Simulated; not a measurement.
# Li_i (8-fold void) (+1) in a 54-atom cell of LiF (Fm-3m), part 2 of 2

Aim: the structure, spin and electronic states of Li_i (8-fold void) in LiF (Fm-3m) with charge +1. The model is a cell of 54 host atoms with 1 Li put in.

Plane-wave PAW DFT, PBEsol and HSE06; relaxation and single points of a defect supercell at fixed charge in a uniform background.

So far: Starting point; Relaxation, PBEsol.

## Step 3: Relaxing the atoms, HSE06

Level of this step: plane-wave PAW DFT, HSE06; relaxation of all atoms of a supercell at fixed charge in a uniform background; PAW set soft_1.

A change of functional changes the forces, most of all where a carrier localises, so the structure is relaxed again under HSE06.

The sampling is now the zone centre alone.

The input, qp1.hrelax/input.yaml:

```yaml
crystal:
  checkpoint: "../qp1.relax.run"
  host: checkpoint
total_charge: 1
basis:
  ecutwfc: 420
  xc_grid: 2
hamiltonian:
  xc: hse06
  pseudopotentials: { kind: paw, paw: { folder: soft_1 } }
kpoints:
  mp_grid: { grid: [1, 1, 1] }
scf:
  occupations: { method: fixed }
  max_iter: 60
output:
  forces: true
  charged_corrections:
    epsilon: 2.09
    static_epsilon: 9.46
    defect_position: [0.083333, 0.75, 0.75]
relax:
  f_tol: 0.03
  max_steps: 40
  escape_saddle: false
checkpoint:
  read: "../qp1.relax.run"
  write: "../qp1.hrelax.run"
  compress: false
  write_wavefunctions: true
  write_every: 100000
```

On the command line:

```sh
$ dft run input.yaml --threads 4 --pin off --max-ram 14131MiB --backend cpu --events-out ev --progress --plain --runs-dir out
```

Numbers of over 12 decimals in the logs are rounded to 6 here.

Log:

```text
[...]
Warning: checkpoint.read: hamiltonian.xc differs: saved pbesol, current hse06; the SCF iterates under this deck's functional from the saved state
crystal.checkpoint: the structure is that of <dir>, a `relax` run, at its step 6: its result, under pbesol at a charge of 1 e; 55 atoms read, 0 with a starting moment; this deck's functional is hse06; crystal.structure_sha256 for this input is
exact exchange: scf.exx.singularity resolves to wigner_seitz, which cuts the screened interaction at the faces of the exchange supercell's Wigner-Seitz cell, so that each pair interacts once, at the shortest of its separations (the periodic images that this [...]
[...]
davidson cushion auto → on  (no smearing: the cushion is to keep the highest requested band from converging to the state above it; pin scf.eigensolver.cushion to override)
Crystal: 55 atoms, lattice volume = 434.138 Å³
Basis set: ecut = 420 eV, 8441 PW (Γ), exchange–correlation on 120×120×120 points (8 copies of the dense FFT grid, shifted against one another)
Bands: 191, of which v1, the nominal top of the filled ones, is band 136 counted from 1 (135 counted from 0)
Symmetry: 1 space group operations
[...]
k-points: 1
[...]
iter 1 solved again at ethr=2.23e-4 eV; its pass at ethr=1.00e-1 eV (dr2=6.06e-1 eV) is discarded
[...]
SCF iter   6: F=-27645.957498 eV  HF=-27645.957498 eV  |F-HF|=2.19e-7  |Δ(HF+E_count)|=   3.80e-6  Δρ=7.23e-6  dr2=7.31e-8  ethr=7.39e-9  ⟨swp⟩=2.0  Hψ=942  notcnv=0
SCF 1 converged in 6 iterations: F = -27645.957498 eV  dr2 = 7.31e-8
[...]
Exchange kernel: α = 0.2500, screened, ω = 0.2079 Å⁻¹, Wigner–Seitz truncation, v(0) = 756.1773 eV·Å³, q-mesh 1×1×1, nearest image of the exchange supercell L = 8.50 Å, pair-density grid 36×36×36, without the augmentation charges, whose exchange is taken in [...]
Frozen-core exchange: fock
[...]
SCF iter   7: F=-27644.865923 eV  HF=-27644.865985 eV  |F-HF|=6.20e-5  |Δ(HF+E_count)|=   7.25e-5  Δρ=2.26e-5  dr2=5.27e-6  ethr=4.99e-9  ⟨swp⟩=4.0  Hψ=670  notcnv=0
SCF 2 stopped early in 7 iterations: F = -27644.865923 eV  dr2 = 5.27e-6
  Residual-converged pass: ⟨swp⟩=2.0  Hψ=366  notcnv=0  max |occ|·‖R‖ = 6.2e-6 eV (tolerance 6.7e-6 eV)  dr2=5.27e-6  dr2_onsite=9.97e-8  max |Δocc| = 0.0e0
hybrid outer 1: dexx = +6.281e-2 eV, tail = 1.18e-4 eV
SCF iter   1: F=—  HF=-27644.867721 eV  |F-HF|=—  |Δ(HF+E_count)|=         —  Δρ=5.12e-5  dr2=7.87e-6  ethr=2.17e-7  ⟨swp⟩=3.0  Hψ=502  notcnv=0
[...]
SCF iter   4: F=-27644.867721 eV  HF=-27644.867721 eV  |F-HF|=2.21e-9  |Δ(HF+E_count)|=   6.84e-9  Δρ=8.85e-7  dr2=1.24e-9  ethr=3.74e-11  ⟨swp⟩=3.0  Hψ=556  notcnv=0
SCF 3 converged in 4 iterations: F = -27644.867721 eV  dr2 = 1.24e-9
[...]
hybrid outer 2: dexx = +1.215e-6 eV, tail = 3.23e-8 eV, Δε = 4.71e-4 eV (about 8.07e-6 eV left of the loop's levels), ΔF = 1.26e-3 eV/Å (tail 1.88e-4)
relax step   1: F+E_penalty+E_count = -27644.86772100 eV  Δ(F+E_penalty+E_count) = +0.000e0 eV  max|allowed force component| = 3.319e-2 eV/Å  Δτ_max = 0.0000 Å  (17 SCF iters, accepted)
[...]
SCF iter   6: F=-27644.868360 eV  HF=-27644.868360 eV  |F-HF|=5.94e-9  |Δ(HF+E_count)|=   3.31e-7  Δρ=4.15e-6  dr2=7.82e-8  ethr=4.88e-10  ⟨swp⟩=4.0  Hψ=547  notcnv=0
SCF 4 converged in 6 iterations: F = -27644.868360 eV  dr2 = 7.82e-8
[...]
hybrid outer 1: dexx = +1.563e-3 eV, tail = 2.19e-6 eV
SCF iter   1: F=—  HF=-27644.868308 eV  |F-HF|=—  |Δ(HF+E_count)|=         —  Δρ=6.45e-6  dr2=2.42e-7  ethr=4.03e-9  ⟨swp⟩=3.0  Hψ=488  notcnv=0
SCF iter   2: F=-27644.868308 eV  HF=-27644.868308 eV  |F-HF|=1.03e-9  |Δ(HF+E_count)|=   8.42e-8  Δρ=2.00e-6  dr2=9.13e-9  ethr=8.18e-11  ⟨swp⟩=4.0  Hψ=557  notcnv=0
SCF 5 converged in 2 iterations: F = -27644.868308 eV  dr2 = 9.13e-9
[...]
relax step   2: F+E_penalty+E_count = -27644.86830783 eV  Δ(F+E_penalty+E_count) = -5.868e-4 eV  max|allowed force component| = 2.069e-2 eV/Å  Δτ_max = 0.0011 Å  (8 SCF iters, accepted)
hybrid SCF converged: 2 outer / 8 inner (+0 warm-up), last move |dexx| = 3.17e-8 eV, tail = 1.93e-8 eV
Stability not checked: this state was not tested for a lower state beside it, because the functional holds exact exchange (a hybrid, or Hartree-Fock), whose exchange loop this test does not read (fock_operator; see scf.lower_state_search)
Free energy (F): -27644.868308 eV
[...]
Internal energy: -27644.868308 eV  (E = F + TS)
E sigma→0 (E₀):  -27644.868308 eV
Fermi energy:    -0.483407 eV
[...]
--- Forces (eV/Å), atoms counted from 1 ---
  atom   1  Li     0.00478224     0.00321908     0.00368496
  atom   2  F      0.00235806     0.00003886     0.00003377
  [... 2 atoms left out ...]
  atom   5  Li     0.01501199    -0.01900582     0.01524013
  [... 6 atoms left out ...]
  atom  12  F      0.00507617    -0.01008734     0.00479830
  atom  13  Li     0.01519882     0.01508571    -0.01923549
  [... 2 atoms left out ...]
  atom  16  F      0.00436224     0.00595337    -0.00945557
  atom  17  Li    -0.01213046    -0.01213329    -0.01204328
  atom  18  F     -0.01591436    -0.01535089    -0.01453379
  [... 9 atoms left out ...]
  atom  28  F      0.02061598     0.00542320     0.00524324
  [... 6 atoms left out ...]
  atom  35  Li    -0.01891316     0.01494214     0.01522345
  [... 18 atoms left out ...]
  atom  54  F     -0.01205858     0.00807818     0.00773160
  atom  55  Li     0.01329005     0.00993408     0.01083473
  max |Σ_I F_I| component: 1.07e-4 eV/Å
--- Charged-cell corrections in eV (Makov–Payne, q = +1.000 e, ε = 9.460) ---
[...]
E_corr1          = +0.290309  (monopole, q²α_M/2εL)
[...]
--- Band table (eV) ---
[...]
guard bands above this table: 18 of the run's 191 bands. The solve was not asked for them (output.publish_guard_bands: true or output.eigenvalues: true publishes all)
--- Relaxed structure (2 steps of the walk, 2 accepted, 0 SCFs on fresh bases) ---
  F+E_penalty+E_count = -27644.86830783 eV   max|allowed force component| = 2.069e-2 eV/Å
  atoms:
    - { symbol: Li, position: [-0.001338, 0.002410, 0.003061] }
    - { symbol: F, position: [0.165525, 0.167218, 0.167843] }
    [... 2 atoms left out ...]
    - { symbol: Li, position: [-0.018155, 0.052911, 0.649891] }
    [... 6 atoms left out ...]
    - { symbol: F, position: [0.165848, 0.500676, 0.833932] }
    - { symbol: Li, position: [-0.018138, 0.649298, 0.053559] }
    [... 2 atoms left out ...]
    - { symbol: F, position: [0.165710, 0.833358, 0.501344] }
    - { symbol: Li, position: [-0.018578, 0.648912, 0.649484] }
    - { symbol: F, position: [0.165544, 0.833095, 0.833814] }
    [... 9 atoms left out ...]
    - { symbol: F, position: [0.501793, 0.498882, 0.499478] }
    [... 6 atoms left out ...]
    - { symbol: Li, position: [0.385369, 0.649285, 0.649964] }
    [... 18 atoms left out ...]
    - { symbol: F, position: [0.833027, 0.833354, 0.833960] }
    - { symbol: Li, position: [0.082281, 0.749857, 0.750539] }
```

Run time: 49 s. Hardware: 4 threads of Arm Neoverse V1, shared host; peak memory 0.95 GiB; 2.9 min of CPU time.

No atom moved by 0.005 Å in the relaxation.

The largest force component ends at 0.0207 eV/Å, within the tolerance of 0.03 eV/Å. The energy fell by 0.00 eV.

Neighbours of Li55 at the end:

| atom | distance (Å) |
| --- | --- |
| F12 | 1.729 |
| F16 | 1.729 |
| F54 | 1.730 |
| F18 | 1.733 |
| Li17 | 2.102 |
| Li13 | 2.103 |
| Li5 | 2.103 |
| Li35 | 2.103 |

## Step 4: Single point on the relaxed structure

This run also reports how far each state near the gap is spread.

The input, qp1.hyb/input.yaml:

```yaml
crystal:
  checkpoint: "../qp1.hrelax.run"
  host: checkpoint
total_charge: 1
basis:
  ecutwfc: 420
  xc_grid: 2
hamiltonian:
  xc: hse06
  pseudopotentials: { kind: paw, paw: { folder: soft_1 } }
kpoints:
  mp_grid: { grid: [1, 1, 1] }
scf:
  occupations: { method: fixed }
  max_iter: 60
output:
  forces: true
  charged_corrections:
    epsilon: 2.09
    static_epsilon: 9.46
    defect_position: [0.083333, 0.75, 0.75]
  eigenvalues: true
  eigenstates: { localisation: true }
  populations: true
checkpoint:
  read: "../qp1.hrelax.run"
  write: "../qp1.hyb.run"
  compress: false
  write_wavefunctions: false
  write_every: 100000
```

Log:

```text
[...]
Crystal: 55 atoms, lattice volume = 434.138 Å³
Basis set: ecut = 420 eV, 8441 PW (Γ), exchange–correlation on 120×120×120 points (8 copies of the dense FFT grid, shifted against one another)
Bands: 191, of which v1, the nominal top of the filled ones, is band 136 counted from 1 (135 counted from 0)
Symmetry: 1 space group operations
[...]
k-points: 1
[...]
Stability of the state it starts from, as read at its close in the unpolarized treatment: not read, because the functional holds exact exchange (a hybrid, or Hartree-Fock), whose exchange loop this test does not read (fock_operator)
[...]
Frozen-core exchange: fock
[...]
SCF iter   2: F=-27644.868308 eV  HF=-27644.868308 eV  |F-HF|=1.93e-10  |Δ(HF+E_count)|=   1.72e-9  Δρ=9.17e-7  dr2=1.02e-9  ethr=4.56e-12 (applied; sched 2.54e-12)  ⟨swp⟩=3.0  Hψ=468  notcnv=0
SCF 1 converged in 2 iterations: F = -27644.868308 eV  dr2 = 1.02e-9
[...]
atom  35  Li    -0.01891798     0.01494415     0.01522625
  [... 18 atoms left out ...]
  atom  54  F     -0.01175162     0.00789469     0.00756039
  atom  55  Li     0.01329403     0.00993852     0.01084032
  max |Σ_I F_I| component: 2.02e-5 eV/Å
--- Charged-cell corrections in eV (Makov–Payne, q = +1.000 e, ε = 2.090 of the electrons, 9.460 with the ions) ---
[...]
E_corr1          = +1.314032  (monopole, q²α_M/2εL)
  F Makov-Payne    = n/a  (the rows are of the electrons' constant alone; dft place-levels tells what screens the charge)
[...]
--- Band table (eV) ---
[...]
--- Löwdin populations: 55 sites ---
  site symbol       q [e]
     0     Li      2.2051
     1      F      7.7401
  [... 2 atoms left out ...]
     4     Li      2.2001
  [... 6 atoms left out ...]
    11      F      7.7327
    12     Li      2.2001
  [... 2 atoms left out ...]
    15      F      7.7327
    16     Li      2.2000
    17      F      7.7325
  [... 9 atoms left out ...]
    27      F      7.7404
  [... 6 atoms left out ...]
    34     Li      2.2001
  [... 18 atoms left out ...]
    53      F      7.7327
    54     Li      2.2000
  spilling = 0.004871 (of n_electrons = 272.000000)
[key lines of the parts left out:]
Free energy (F): -27644.868308 eV
Fermi energy:    -0.483397 eV
```

It took 22 s on 4 threads; peak memory 0.96 GiB; 78 s of CPU time.

From eigenstates.tsv, first k-point; energies on the run's zero. The participation number counts the atoms that a state is spread over, of 55; bands count from 0.

| spin | band | energy (eV) | occupation | participation | largest share on | share |
| --- | --- | --- | --- | --- | --- | --- |
| both | 130 | -0.642 | 2.00 | 8.1 | F46 | 0.30 |
| both | 131 | -0.642 | 2.00 | 8.4 | F46 | 0.30 |
| both | 132 | -0.642 | 2.00 | 8.2 | F46 | 0.30 |
| both | 133 | -0.483 | 2.00 | 16.8 | F22 | 0.13 |
| both | 134 | -0.483 | 2.00 | 16.9 | F26 | 0.12 |
| both | 135 | -0.483 | 2.00 | 16.3 | F38 | 0.14 |
| both | 136 | 11.035 | 0.00 | 50.0 | F12 | 0.03 |
| both | 137 | 12.495 | 0.00 | 39.2 | F20 | 0.04 |
| both | 138 | 12.576 | 0.00 | 39.3 | F18 | 0.07 |
| both | 139 | 12.579 | 0.00 | 39.7 | F16 | 0.06 |
| both | 140 | 12.579 | 0.00 | 39.8 | F12 | 0.06 |

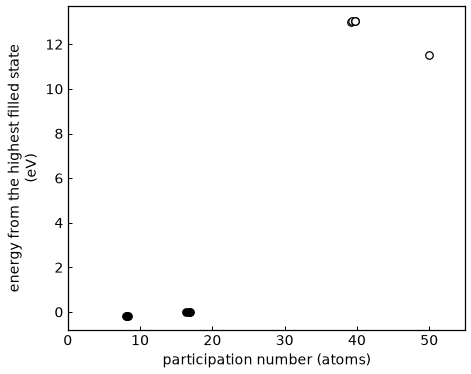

States next to the filling edge at the first k-point: energy against spread. Filled marks are occupied, open marks empty.

Under HSE06 at the zone centre alone, the highest filled state is spread over 16 of 55 atoms, and the lowest empty one, 11.52 eV above it, is spread over 50 of 55 atoms.

Valence electrons by atom (Löwdin), nearest atoms first, with the excess over far atoms of the same element, which can also hold differences between inequivalent host sites (the log counts sites from 0):

| atom | distance from the centre (Å) | electrons | excess |
| --- | --- | --- | --- |
| Li55 | 0.01 | 2.200 | -0.005 |
| F16 | 1.73 | 7.733 | -0.007 |
| F18 | 1.73 | 7.733 | -0.008 |
| F12 | 1.73 | 7.733 | -0.007 |
| F54 | 1.74 | 7.733 | -0.007 |
| Li35 | 2.10 | 2.200 | -0.005 |
| Li5 | 2.10 | 2.200 | -0.005 |
| Li17 | 2.11 | 2.200 | -0.005 |

## Step 5: Single point

The energy is taken again at one point at (¼, ¼, ¼), on the same structure.

The sampling is now one point at (¼, ¼, ¼).

qp1.hybq/input.yaml, as its differences from qp1.hyb/input.yaml of step 4:

```diff
@@ -11,3 +11,3 @@
 kpoints:
-  mp_grid: { grid: [1, 1, 1] }
+  mp_grid: { grid: [1, 1, 1], shift: [0.25, 0.25, 0.25] }
 scf:
@@ -22,7 +22,5 @@
   eigenvalues: true
-  eigenstates: { localisation: true }
-  populations: true
 checkpoint:
   read: "../qp1.hrelax.run"
-  write: "../qp1.hyb.run"
+  write: "../qp1.hybq.run"
   compress: false
```

Log:

```text
[...]
Warning: kpoints.mp_grid.shift: disabling space-group detection — at a shift other than 0 and half a step a hybrid functional's run that is held to the crystal's symmetry can end above its lowest state, and by default nothing tells of it, so the full k-mesh [...]
[...]
Crystal: 55 atoms, lattice volume = 434.138 Å³
Basis set: ecut = 420 eV, 8441 PW (Γ), exchange–correlation on 120×120×120 points (8 copies of the dense FFT grid, shifted against one another)
Bands: 191, of which v1, the nominal top of the filled ones, is band 136 counted from 1 (135 counted from 0)
Symmetry: 1 space group operations
k-points: 1
[...]
SCF iter   3: F=-27646.230591 eV  HF=-27646.232787 eV  |F-HF|=2.20e-3  |Δ(HF+E_count)|=   1.18e-2  Δρ=1.95e-3  dr2=8.29e-3  ethr=1.59e-5  ⟨swp⟩=3.0  Hψ=524  notcnv=0
SCF 1 stopped early in 3 iterations: F = -27646.230591 eV  dr2 = 8.29e-3
[...]
Frozen-core exchange: fock
[...]
E sigma→0 (E₀):  -27645.099549 eV
Fermi energy:    -0.511114 eV
[...]
--- Forces (eV/Å), atoms counted from 1 ---
  atom   1  Li     0.00380467     0.00315266     0.00361884
  atom   2  F      0.00159868     0.00013114     0.00008541
  [... 2 atoms left out ...]
  atom   5  Li     0.01291428    -0.01335823     0.01312533
  [... 6 atoms left out ...]
  atom  12  F      0.00422276    -0.00509395     0.00391781
  atom  13  Li     0.01309948     0.01297664    -0.01358342
  [... 2 atoms left out ...]
  atom  16  F      0.00348535     0.00506469    -0.00447704
  atom  17  Li    -0.01309471    -0.01310207    -0.01301891
  atom  18  F     -0.00887839    -0.00835029    -0.00751909
  [... 9 atoms left out ...]
  atom  28  F      0.01666136     0.00560698     0.00545266
  [... 6 atoms left out ...]
  atom  35  Li    -0.01326685     0.01283090     0.01311965
  [... 18 atoms left out ...]
  atom  54  F     -0.00707418     0.00718310     0.00683076
  atom  55  Li     0.00552240     0.00216963     0.00305968
  max |Σ_I F_I| component: 1.78e-5 eV/Å
[...]
E_corr1          = +1.314032  (monopole, q²α_M/2εL)
[...]
--- Band table (eV) ---
[...]
[key lines of the parts left out:]
Free energy (F): -27645.099549 eV
```

The job ended after 72 s (4 threads; peak memory 1.1 GiB).

Under HSE06 at one point at (¼, ¼, ¼) the largest force component on this structure is 0.02 eV/Å. Filled and empty levels lie 11.75 eV apart.

From the caveats of place-levels on the HSE06 run of this state at one point at (¼, ¼, ¼), each cut to its opening words:

- charge +1: how wide its charge is, is not read beside other atoms or cores, and a band state would take no correction
- charge +1: its alignment with the host at atomic sites is doubtful: the mean over the far sites moves by -0.0535 eV from their farther parts to their nearer, more than [...]
- charge +1: its displacements don't fall off away from the defect: farther atoms stand 0.013 Å off the host's places

## Step 6: What came out

| Quantity | Value |
| --- | --- |
| charge | +1 |
| total moment | none, the run has no spin polarisation |
| energy gained in the first finished relaxation of this state as set up | 2.64 eV, from the start as set up |
| largest displacement from the places given at the start (HSE06) | 0.38 Å, counted against the far atoms |
| neighbours of Li55 (HSE06) | F 1.73, F 1.73, F 1.73, F 1.73, Li 2.10, Li 2.10, Li 2.10, Li 2.10 Å |
| correction by place-levels, image charge and alignment (HSE06) | 0.46 eV |
| highest filled state at the first k-point | spread over 16 of 55 atoms |
| lowest empty state at the first k-point | 11.52 eV above it, spread over 50 of 55 atoms |

At charge +1 the cell relaxes by 2.64 eV from its start (a figure that depends in part on that start) in its first finished relaxation; after the last one (HSE06) atoms stand up to 0.38 Å from the places given at the start; at the first k-point the highest filled state is spread over 16 of 55 atoms and the lowest empty one lies 11.52 eV above it. place-levels (HSE06) holds charge +1 at 0 μB, and puts (+1/0) at 11.08 eV (no change of the lowest state) above the valence top, with a gap of 11.55 eV. The energy fell by 2.643 eV from the randomly displaced start; against the sites as typed, Li17 ends farthest off, by 0.37 Å, once the mean shift is taken out. Keep in mind: one k-point off the zone centre stands for the whole zone; the images are only 8.5 Å apart.

[Logs are printed without paths, hosts, clocks, repeated set-up lines and the standing remarks that a program may print on its own settings, such as how far it seeks lower states.]

[Hosts, paths, dates, database ids (printed as entryN), source tags and the programs' standing remarks are cut or masked in the printed files.]

[A defect's name tells the site on which it was built; relaxed atoms can leave that site.]

[For some hosts the program warned that the k-mesh of the response run may be too coarse for force constants and the static dielectric constant; such warnings are not shown here.]
